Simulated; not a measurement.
# How the lattice of NaH takes up heat

NaH in the cubic space group Fm3̄m; a = 4.832 Å. The phonons behind the curve were computed with PBE by linear response on a 4 × 4 × 4 mesh of wavevectors (a plane-wave cutoff of 420 eV and 8 × 8 × 8 k-points), at the computed lattice constants.

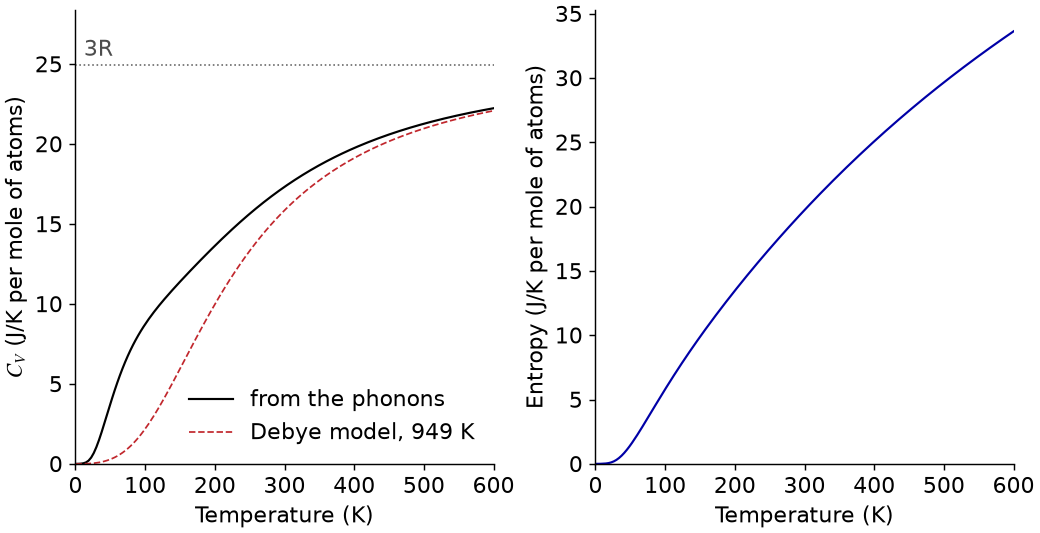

At 300 K the heat capacity is 17.3 J/K per mole of atoms, 69 % of the classical 3R = 24.9. Half of 3R is reached at 174 K. The highest phonon frequency is 890 cm⁻¹, which corresponds to 1280 K: far below that temperature the stiffest modes are hardly excited. The dashed line is a Debye model with 949 K, taken from the second moment of the spectrum. It departs most near 101 K, where it is 6.5 J/K lower than the sum over the computed modes. The vibrational entropy at 300 K is 19.7 J/K per mole of atoms. The calculation is harmonic and at constant volume, so a measured heat capacity at constant pressure lies somewhat higher at high temperature.

Cost of the run (DFPT phonons, PBE, NaH, 2 atoms, k-mesh 8×8×8, cutoff 420 eV, q-mesh 4×4×4): 20 s of wall time on 4 threads of Arm Neoverse V1, shared host.
